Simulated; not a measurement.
**C₂H₆F₂N₂W: single points with varied inputs**

How do the results and run time of C₂H₆F₂N₂W respond when the settings are drawn wide?

Program: an electronic-structure code, Gaussian basis. Level of theory: the settings change from run to run. These are calculated values, not measurements.

### 1 The relaxed structure

The geometry comes from an earlier relaxation with PBE0-D4 in a triple-zeta def2 set; it is a stationary point, not always the lowest conformer. W takes a core potential in def2 sets; no spin-orbit term is included.

13 atoms, charge 0, spin multiplicity 1.

Atoms are counted from 1 here; the program's logs count them from 0.

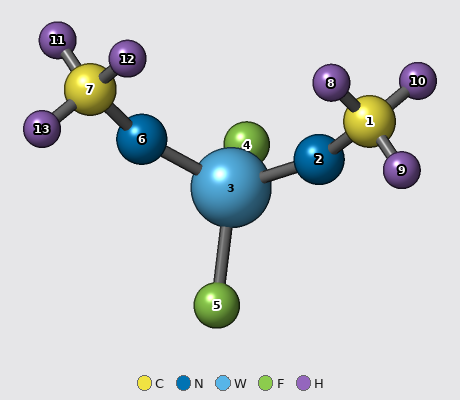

The structure; colours as in the key; atoms are numbered from 1 in the order of the file.

Coordinates:

```mol
C2H6F2N2W
  3D, bonds by distance, orders not assigned

 13 12  0  0  0  0  0  0  0  0999 V2000
   -0.2516    0.1825    2.3124 C   0  0
   -0.1075    0.9610    1.1356 N   0  0
    0.0855    1.3809   -0.5422 W   0  0
   -1.4469    2.3288   -1.0771 F   0  0
    1.7316    2.2695   -0.7262 F   0  0
    0.1622   -0.0809   -1.4839 N   0  0
    0.1724   -1.4611   -1.8107 C   0  0
   -0.2425   -0.8902    2.0924 H   0  0
    0.5636    0.3968    3.0107 H   0  0
   -1.1951    0.4226    2.8126 H   0  0
   -0.6402   -1.6917   -2.5071 H   0  0
    0.0517   -2.0891   -0.9216 H   0  0
    1.1169   -1.7290   -2.2950 H   0  0
  1  2  8  0
  2  3  8  0
  3  4  8  0
  3  5  8  0
  3  6  8  0
  6  7  8  0
  1  8  8  0
  1  9  8  0
  1 10  8  0
  7 11  8  0
  7 12  8  0
  7 13  8  0
M  END
```

### 2 B97/def2-TZVP

Set apart from the defaults: charge -1, multiplicity 2, atoms shaken by 0.15 Å, a point charge of 0.50 e beside it, relativity set to none.

in.yaml reads:

```yaml
crystal:
  periodic: [false, false, false]
  atoms:
    - {symbol: C, position_ang: [-0.251493, 0.140504, 2.307972]}
    - {symbol: N, position_ang: [-0.110453, 0.980170, 0.892883]}
    - {symbol: W, position_ang: [0.000243, 1.537218, -0.343152]}
    - {symbol: F, position_ang: [-1.455857, 2.566756, -0.857404]}
    - {symbol: F, position_ang: [1.564008, 2.286635, -0.548071]}
    - {symbol: N, position_ang: [0.067529, -0.061595, -1.690975]}
    - {symbol: C, position_ang: [0.273237, -1.538369, -1.978756]}
    - {symbol: H, position_ang: [-0.421044, -1.058472, 2.098064]}
    - {symbol: H, position_ang: [0.664194, 0.533136, 2.891704]}
    - {symbol: H, position_ang: [-1.080426, 0.673091, 3.108789]}
    - {symbol: H, position_ang: [-0.629253, -1.687392, -2.339025]}
    - {symbol: H, position_ang: [-0.061273, -1.868043, -0.863549]}
    - {symbol: H, position_ang: [1.038540, -1.460936, -2.397155]}
basis:
  gaussian: {orbitals: def2-TZVP, point_charges: [{charge: 0.50, position_ang: [4.237, 0.951, -0.287]}]}
total_charge: -1
magnetization: {spin_polarized: true, initial_magnetization: 1}
hamiltonian: {xc: {name: B97}, pseudopotentials: {relativity: none}}
```

The run is started by

```bash
> dft run in.yaml --threads 2 --pin off --events-out ev --progress --plain --max-ram 32768MiB --backend cpu
```

What it wrote:

```text
Functional definition: B97
  name "B97"
  cite "Becke, J. Chem. Phys. 107, 8554 (1997) doi:10.1063/1.475007"
  parameter cx = 0.1943
  parameter cx0 = 0.8094
  parameter cx1 = 0.5073
  parameter cx2 = 0.7481
  parameter css0 = 0.1737
  parameter css1 = 2.3487
  parameter css2 = -2.4868
  parameter cos0 = 0.9454
  parameter cos1 = 0.7471
  parameter cos2 = -4.5961
  exchange = spin_sum(e_x_unif_s*poly(b97_u_x, cx0, cx1, cx2)) + cx*exact_x
  correlation = spin_sum(e_c_pw_same_spin*poly(b97_u_same, css0, css1, css2))
      + integral(e_c_pw_opposite_spin*poly(b97_u_opposite, cos0, cos1, cos2))
1626 factors; their error is unknown
mean field evaluation 1: about -12384.6201 eV, gradient 7.1e1 eV
mean field evaluation 2: about -12185.6997 eV, gradient 2.0e2 eV
mean field evaluation 4: about -12395.4916 eV, gradient 4.6e1 eV
mean field evaluation 8: about -12405.1182 eV, gradient 6.6e-1 eV
mean field evaluation 16: about -12405.1429 eV, gradient 3.7e-2 eV
mean field evaluation 32: about -12405.1429 eV, gradient 5.6e-5 eV
mean field -12405.14294715 eV, -455.8805947999 hartree, gradient 1.8e-5 eV, S^2 0.756171; 5 other end points of the search recorded, 0 dependent functions left out
reference -12405.14301492 eV, -455.8805972903 hartree; 33, 32 occupied and 229, 230 virtual orbitals, 1626 factors
Total energy: -12405.14301492 eV, -455.8805972903 hartree
```

Wall time 53 s (2 threads of AMD EPYC 7R13, shared host); peak memory 1.2 GiB.

⟨S²⟩ 0.756.

### 3 BHLYP/def2-TZVPD

Set apart from the defaults: the search for lower states set to full.

in.yaml reads:

```yaml
crystal:
  periodic: [false, false, false]
  atoms:
    - {symbol: C, position_ang: [-0.251595, 0.182462, 2.312407]}
    - {symbol: N, position_ang: [-0.107508, 0.961010, 1.135622]}
    - {symbol: W, position_ang: [0.085498, 1.380885, -0.542213]}
    - {symbol: F, position_ang: [-1.446925, 2.328806, -1.077141]}
    - {symbol: F, position_ang: [1.731590, 2.269481, -0.726228]}
    - {symbol: N, position_ang: [0.162153, -0.080858, -1.483881]}
    - {symbol: C, position_ang: [0.172424, -1.461110, -1.810684]}
    - {symbol: H, position_ang: [-0.242543, -0.890249, 2.092441]}
    - {symbol: H, position_ang: [0.563594, 0.396759, 3.010725]}
    - {symbol: H, position_ang: [-1.195108, 0.422617, 2.812620]}
    - {symbol: H, position_ang: [-0.640156, -1.691671, -2.507084]}
    - {symbol: H, position_ang: [0.051683, -2.089098, -0.921572]}
    - {symbol: H, position_ang: [1.116902, -1.729035, -2.295021]}
basis:
  gaussian: {orbitals: def2-TZVPD}
hamiltonian: {xc: {name: BHLYP}}
scf: {lower_state_search: full}
```

The run is started by

```bash
> dft run in.yaml --threads 2 --pin off --events-out ev --progress --plain --max-ram 32768MiB --backend cuda --devices 0, --max-vram 18GiB
```

What it wrote:

```text
Functional definition: BHLYP
  name "BHLYP"
  cite "Becke, J. Chem. Phys. 98, 1372 (1993) doi:10.1063/1.464304"
  cite "Becke, Phys. Rev. A 38, 3098 (1988) doi:10.1103/PhysRevA.38.3098"
  cite "Lee, Yang & Parr, Phys. Rev. B 37, 785 (1988) doi:10.1103/PhysRevB.37.785"
  parameter a = 0.5
  exchange = (1 - a)*b88_x + a*exact_x
  correlation = lyp_c
2063 factors; their error is unknown
mean field evaluation 1: about -12392.2522 eV, gradient 1.0e2 eV
mean field evaluation 2: about -12300.2309 eV, gradient 2.4e2 eV
mean field evaluation 4: about -12410.6093 eV, gradient 1.4e1 eV
mean field evaluation 8: about -12410.9355 eV, gradient 1.9e-1 eV
mean field evaluation 16: about -12411.0211 eV, gradient 2.9e-4 eV
mean field evaluation 32: about -12409.1044 eV, gradient 3.1e1 eV
mean field evaluation 64: about -12411.0211 eV, gradient 7.6e-3 eV
mean field -12411.02107924 eV, -456.0966121697 hartree, gradient 6.5e-5 eV, S^2 0.000000; 3 other end points of the search recorded, 0 dependent functions left out
reference -12411.02133238 eV, -456.0966214725 hartree; 32, 32 occupied and 293, 293 virtual orbitals, 2063 factors
Total energy: -12411.02133238 eV, -456.0966214725 hartree
```

Wall time 10 s (1 × H100 (card shared with other runs) with 2 threads of AMD EPYC 7R13, shared host); peak host memory 0.86 GiB.

### 4 r2SCAN/def2-TZVP

This run has charge -1, multiplicity 2, a point charge of -1.00 e beside it, D3(BJ) dispersion.

in.yaml: that of step 3 with these lines changed.

```diff
@@ -17,4 +17,6 @@
 basis:
-  gaussian: {orbitals: def2-TZVPD}
-hamiltonian: {xc: {name: BHLYP}}
-scf: {lower_state_search: full}
+  gaussian: {orbitals: def2-TZVP, point_charges: [{charge: -1.00, position_ang: [4.481, 0.294, -0.298]}]}
+total_charge: -1
+magnetization: {spin_polarized: true, initial_magnetization: 1}
+hamiltonian: {xc: {name: r2SCAN}, dispersion: d3bj}
+output: {forces: true}
```

The run is started by

```bash
> dft run in.yaml --threads 2 --pin off --events-out ev --progress --plain --max-ram 32768MiB --backend cpu
```

What it wrote (excerpt; [...] marks lines left out):

```text
Warning: the engine holds no damping parameters fitted to this dispersion correction and functional, so the run takes those fitted to r2scan beside the three-body term, which d3bj leaves out (hamiltonian.dispersion, under Limitations)
Functional definition: r2SCAN
  name "r2SCAN"
  cite "Furness, Kaplan, Ning, Perdew & Sun, J. Phys. Chem. Lett. 11, 8208 (2020) doi:10.1021/acs.jpclett.0c02405"
  cite "Furness, Kaplan, Ning, Perdew & Sun, J. Phys. Chem. Lett. 11, 9248 (2020) doi:10.1021/acs.jpclett.0c03077"
  parent r2scan
[...]
1570 factors; their error is unknown
[...]
mean field -12412.79744394 eV, -456.1618923687 hartree, gradient 1.3e-5 eV, S^2 0.754292; 6 other end points of the search recorded, 0 dependent functions left out
[...]
reference -12412.79747036 eV, -456.1618933394 hartree; 33, 32 occupied and 229, 230 virtual orbitals, 1570 factors
Total energy: -12412.88390059 eV, -456.1650695918 hartree
[...]
Atom 2 at     0.085498     1.380885    -0.542213 Å, force     1.532988     1.011429    -0.391046 eV/Å
Atom 3 at    -1.446925     2.328806    -1.077141 Å, force    -2.365136     0.429580    -0.417435 eV/Å
Atom 4 at     1.731590     2.269481    -0.726228 Å, force     1.135280     0.204078     0.094341 eV/Å
Atom 5 at     0.162153    -0.080858    -1.483881 Å, force    -0.172043    -1.908633    -2.650686 eV/Å
Atom 6 at     0.172424    -1.461110    -1.810684 Å, force     0.176527     0.977705    -0.024214 eV/Å
Atom 7 at    -0.242543    -0.890249     2.092441 Å, force    -0.008469    -0.615161     0.070110 eV/Å
Atom 8 at     0.563594     0.396759     3.010725 Å, force     0.102702    -0.101273     0.200047 eV/Å
Atom 9 at    -1.195108     0.422617     2.812620 Å, force    -0.215351    -0.070663     0.244345 eV/Å
Atom 10 at    -0.640156    -1.691671    -2.507084 Å, force    -0.187461    -0.221847    -0.157103 eV/Å
Atom 11 at     0.051683    -2.089098    -0.921572 Å, force    -0.043136    -0.471380     0.355905 eV/Å
Atom 12 at     1.116902    -1.729035    -2.295021 Å, force     0.112394    -0.157631    -0.013193 eV/Å
Dipole moment:     0.383725    -0.400273     0.110325 e Å
```

Run time: 45 s. Hardware: 2 threads of AMD EPYC 7R13, shared host.

Largest force 3.422 eV/Å, ⟨S²⟩ 0.754.

### 5 CCSD(T)/def2-SVPD

Set apart from the defaults: high accuracy.

in.yaml: that of step 4 with these lines changed.

```diff
@@ -17,6 +17,5 @@
 basis:
-  gaussian: {orbitals: def2-TZVP, point_charges: [{charge: -1.00, position_ang: [4.481, 0.294, -0.298]}]}
-total_charge: -1
-magnetization: {spin_polarized: true, initial_magnetization: 1}
-hamiltonian: {xc: {name: r2SCAN}, dispersion: d3bj}
-output: {forces: true}
+  gaussian: {orbitals: def2-SVPD}
+hamiltonian: {xc: {name: HF}}
+correlation: {method: ccsd_t}
+accuracy: high
```

The run is started by

```bash
> dft run in.yaml --threads 2 --pin off --events-out ev --progress --plain --max-ram 32768MiB --backend cuda --devices 0, --max-vram 18GiB
```

What it wrote (excerpt; [...] marks lines left out):

```text
Functional definition: HF
  name "HF"
  cite "Fock, Z. Phys. 61, 126 (1930) doi:10.1007/BF01340294"
  parent pbe
[...]
4321 factors; integrals over basis functions are off by at most 3.6e-9 eV
[...]
mean field -12332.37117142 eV, -453.2062813682 hartree, gradient 1.7e-8 eV, S^2 0.000000; 0 other end points of the search recorded, 0 dependent functions left out
6 core orbitals not correlated: weight in the atoms' cores, before any rotation towards them, 1.000 or more for the frozen orbitals, at most 0.000 for the correlated occupied ones
reference -12332.37117142 eV, -453.2062813682 hartree; 26, 26 occupied and 177, 177 virtual orbitals, 4321 factors
second order -39.79094997 eV of doubles, -0.00000000 eV of singles
cycle   1  -36.99492458 eV  change     2.8e0 eV  update   2.7e-1
[...]
cycle  22  -39.04141355 eV  change    1.4e-9 eV  update   2.5e-9
perturbative correction -1.76491698 eV, -0.0648595026 hartree
Total energy: -12373.17750195 eV, -454.7058863557 hartree
```

Run time: 25 s. Hardware: 1 × H100 (card shared with other runs) with 2 threads of AMD EPYC 7R13, shared host; peak host memory 1.1 GiB.

T1 0.018.

### 6 wPBEh/x2c-TZVPPall

Set apart from the defaults: atoms shaken by 0.08 Å.

in.yaml reads:

```yaml
crystal:
  periodic: [false, false, false]
  atoms:
    - {symbol: C, position_ang: [-0.361871, 0.151786, 2.271190]}
    - {symbol: N, position_ang: [-0.311758, 1.005000, 1.216358]}
    - {symbol: W, position_ang: [0.176361, 1.419569, -0.681110]}
    - {symbol: F, position_ang: [-1.644442, 2.318787, -1.090083]}
    - {symbol: F, position_ang: [1.589979, 2.216938, -0.718154]}
    - {symbol: N, position_ang: [0.183398, -0.191660, -1.763722]}
    - {symbol: C, position_ang: [0.253321, -1.331931, -1.938431]}
    - {symbol: H, position_ang: [-0.271793, -0.877103, 2.219514]}
    - {symbol: H, position_ang: [0.651023, 0.378106, 2.927647]}
    - {symbol: H, position_ang: [-1.174575, 0.430134, 2.840304]}
    - {symbol: H, position_ang: [-0.689076, -1.654959, -2.591608]}
    - {symbol: H, position_ang: [0.022872, -2.113999, -0.912248]}
    - {symbol: H, position_ang: [1.074856, -1.610475, -2.132247]}
basis:
  gaussian: {orbitals: x2c-TZVPPall}
hamiltonian: {xc: {name: wPBEh}}
output: {forces: true}
```

Same command.

What it wrote (excerpt; [...] marks lines left out):

```text
Functional definition: wPBEh
  name "wPBEh"
  cite "Heyd, Scuseria & Ernzerhof, J. Chem. Phys. 118, 8207 (2003) doi:10.1063/1.1564060"
  cite "Krukau, Vydrov, Izmaylov & Scuseria, J. Chem. Phys. 125, 224106 (2006) doi:10.1063/1.2404663"
  cite "Heyd & Scuseria, J. Chem. Phys. 120, 7274 (2004) doi:10.1063/1.1668634"
  cite "Ernzerhof & Perdew, J. Chem. Phys. 109, 3313 (1998) doi:10.1063/1.476928"
  cite "Perdew, Burke & Ernzerhof, Phys. Rev. Lett. 77, 3865 (1996) doi:10.1103/PhysRevLett.77.3865"
  parent pbe
[...]
2300 factors; their error is unknown
140 factors; integrals over basis functions are off by at most 7.2e-7 eV
[...]
mean field -449916.19073712 eV, -16534.1150454419 hartree, gradient 2.6e-5 eV, S^2 0.000000; 0 other end points of the search recorded, 0 dependent functions left out
[...]
Atom 3 at    -1.644442     2.318787    -1.090083 Å, force     3.111571    -1.117937     0.171009 eV/Å
Atom 4 at     1.589979     2.216938    -0.718154 Å, force    11.360621     6.226740    -0.435548 eV/Å
Atom 5 at     0.183398    -0.191660    -1.763722 Å, force    -0.739506    22.944469     7.458226 eV/Å
Atom 6 at     0.253321    -1.331931    -1.938431 Å, force   -12.015036   -14.314341     1.522577 eV/Å
Atom 7 at    -0.271793    -0.877103     2.219514 Å, force    -0.349992    -2.336909    -1.135393 eV/Å
Atom 8 at     0.651023     0.378106     2.927647 Å, force    -2.265939    -0.331269    -0.781142 eV/Å
Atom 9 at    -1.174575     0.430134     2.840304 Å, force    -1.941452     0.367938     1.754729 eV/Å
Atom 10 at    -0.689076    -1.654959    -2.591608 Å, force     1.943140    -0.381368     0.427599 eV/Å
Atom 11 at     0.022872    -2.113999    -0.912248 Å, force     0.166114     1.617763    -1.842759 eV/Å
Atom 12 at     1.074856    -1.610475    -2.132247 Å, force    11.158819    -5.028521    -3.950657 eV/Å
Dipole moment:     0.574465    -0.310893     0.057247 e Å
```

Run time: 13 s. Hardware: 1 × H100 (card shared with other runs) with 2 threads of AMD EPYC 7R13, shared host; peak host memory 1.1 GiB.

Largest force 24.138 eV/Å, dipole 3.15 D.

[end of part 1 of 2]
